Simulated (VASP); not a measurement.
# Band structure of PtS₂, by element

PtS₂, trigonal, space group P3̄m1 (No. 164), a = 3.543 Å and c = 5.039 Å. An r²SCAN calculation by VASP (a plane-wave cutoff of 350 eV and 9 × 9 × 4 k-points). The size of the dots shows how much of each state lies on each element, as shares of the weight projected on atoms.

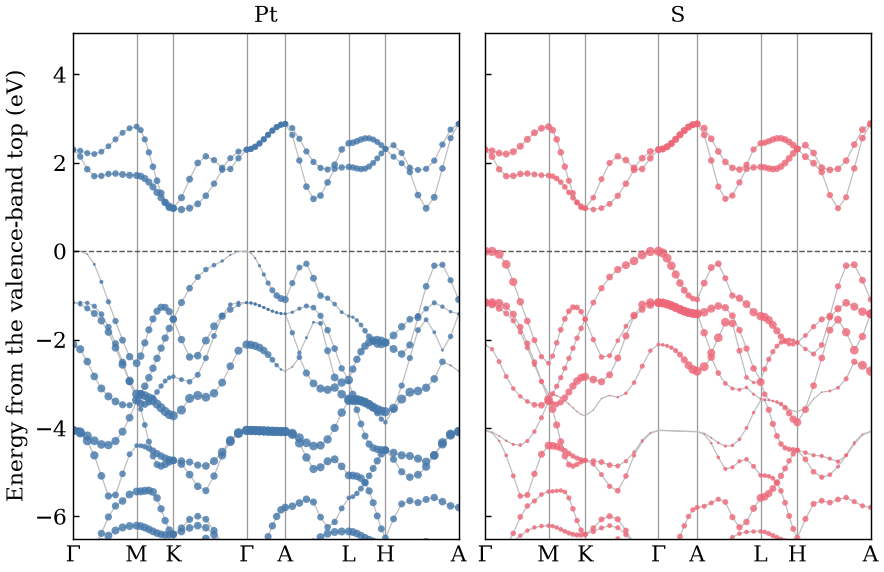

At the valence-band top, at Γ, nearly all of the weight lies on S. At the conduction-band bottom, between K and Γ (about 11 % of the way from K), 63 % of the weight lies on Pt and 37 % on S. On the lines shown, the highest filled state is at Γ, the lowest empty one between K and Γ (about 11 % of the way from K). The gap between them is 0.94 eV and indirect; the smallest vertical gap is 1.55 eV, between A and H (about 33 % of the way from A). No spin–orbit coupling is included, which for Pt changes the bands noticeably.

Cost of the run (VASP, SCF and bands, r2SCAN, PtS2, 3 atoms, k-mesh 9×9×4, cutoff 350 eV): 66 s of wall time on 4 MPI ranks of AMD EPYC 7R43 (Zen 3), shared host.
